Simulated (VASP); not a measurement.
# Electron bands of TlBiS₂, by element

TlBiS₂ in the trigonal space group R3̄m, with a = 4.104 Å and c = 21.872 Å. An LDA calculation by VASP (a plane-wave cutoff of 350 eV and 6 × 6 × 6 k-points). The size of the dots shows how much of each state lies on each element, as shares of the weight projected on atoms.

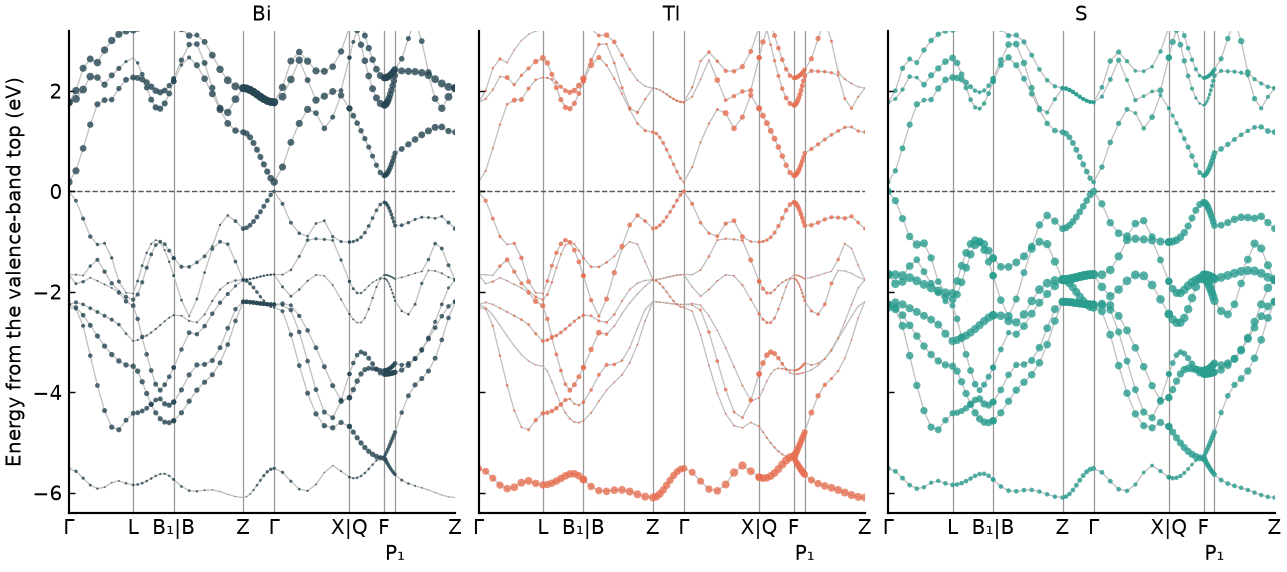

At the valence-band top, at Γ, 63 % of the weight lies on S, 22 % on Tl and 15 % on Bi. At the conduction-band bottom, at Γ, 67 % of the weight lies on Bi, 26 % on S and 7 % on Tl. Both band edges lie at Γ on this path. The gap is 0.19 eV and direct on this path, to within 0.01 eV. Spin–orbit coupling is left out; with Bi and Tl in the crystal it would split and shift some of these bands, gaps included.

Cost of the run (VASP, SCF and bands, LDA, TlBiS2, 4 atoms, k-mesh 6×6×6, cutoff 350 eV): 62 s of wall time on 8 MPI ranks of Intel Xeon Platinum 8259CL at 2.50GHz (Skylake/Cascade Lake), shared host.
